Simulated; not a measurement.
# Formation energy of O_i in TiO₂

An O interstitial, placed in a void with 4 neighbours (O_i) in TiO₂ (Pbcn), in a supercell of 96 atoms, by PBEsol, at geometries from r²SCAN. Zero on the horizontal axis is the valence edge.

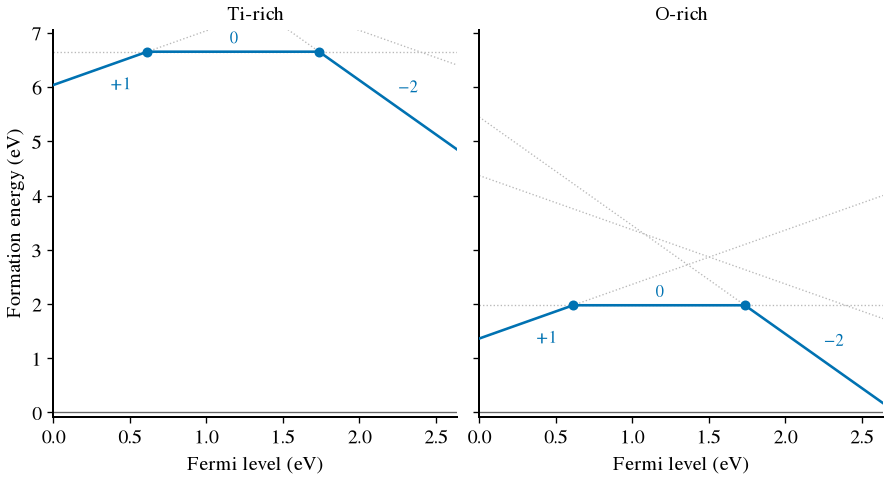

From the valence edge to the conduction edge the lowest charge state goes +1 → 0 → −2. The transition levels are ε(+1/0) = 0.61 eV and ε(0/−2) = 1.74 eV above the valence edge. −1 is never the lowest state: the defect goes from 0 straight to −2, which is called negative-U behaviour. Going from Ti-rich to O-rich conditions lowers all formation energies by 4.68 eV and leaves the transition levels where they are. Dotted lines continue the other charge states. Each limit is set by that element alone; where another compound of these elements is stable, the true range is narrower. Charge states from +1 to −2 were run. Only this site was run; in some charge states another one may be lower. Charged states carry corrections for the periodic images and the potential's zero, of up to 0.32 eV. PBEsol gives a gap of 2.64 eV, probably less than the measured one, and it can misplace deep levels by several tenths of an eV. The host's structure is taken as given; whether TiO₂ has it at room conditions isn't tested.

Unless a measurement is named, the values are calculated.

Wall times in the study that this comes from, which may hold more runs than are used here, on shared hosts:

| run | level | formula | atoms | charge | k-mesh | cutoff | hardware | wall time |
| --- | --- | --- | --- | --- | --- | --- | --- | --- |
| DFPT phonons | PBEsol | TiO2 | 12 | 0 | 5×5×5 | 420 eV | 10 threads of AMD EPYC 7R13 (Zen 3) | 68 s |
| SCF | PBEsol | Ti32O65 | 97 | -2 | 1×1×1 | 420 eV | 1 × NVIDIA H100 80GB HBM3 with 10 threads of AMD EPYC 7R13 (Zen 3) | 3.4 s |
| SCF and fields at the nuclei | PBEsol, spin-polarised | Ti32O65 | 97 | -2 | 1×1×1 | 420 eV | 1 × NVIDIA H100 80GB HBM3 with 10 threads of AMD EPYC 7R13 (Zen 3) | 9.6 s |
| SCF and fields at the nuclei | PBEsol, spin-polarised | Ti32O65 | 97 | -1 | 1×1×1 | 420 eV | 1 × NVIDIA H100 80GB HBM3 with 10 threads of AMD EPYC 7R13 (Zen 3) | 9.1 s |
| SCF | PBEsol | Ti32O65 | 97 | 0 | 1×1×1 | 420 eV | 1 × NVIDIA H100 80GB HBM3 with 10 threads of AMD EPYC 7R13 (Zen 3) | 3.9 s |
| SCF and fields at the nuclei | PBEsol, spin-polarised | Ti32O65 | 97 | 0 | 1×1×1 | 420 eV | 1 × NVIDIA H100 80GB HBM3 with 10 threads of AMD EPYC 7R13 (Zen 3) | 10 s |
| SCF and fields at the nuclei | PBEsol, spin-polarised | Ti32O65 | 97 | +1 | 1×1×1 | 420 eV | 1 × NVIDIA H100 80GB HBM3 with 10 threads of AMD EPYC 7R13 (Zen 3) | 9.1 s |
| SCF | PBEsol | TiO2 | 24 | 0 | 2×1×2 | 420 eV | 10 threads of AMD EPYC 7R13 (Zen 3) | 2 s |
| SCF and bands | PBEsol | TiO2 | 12 | 0 | 6×5×6 | 420 eV | 10 threads of AMD EPYC 7R13 (Zen 3) | 7.4 s |
| place-levels (post-processing) | PBEsol | Ti32O65 | 97 | 0 | – | – | 10 threads of AMD EPYC 7R13 (Zen 3) | 0.5 s |

Each time is that of one step. Some steps read the files of earlier runs, which need not all be listed here.
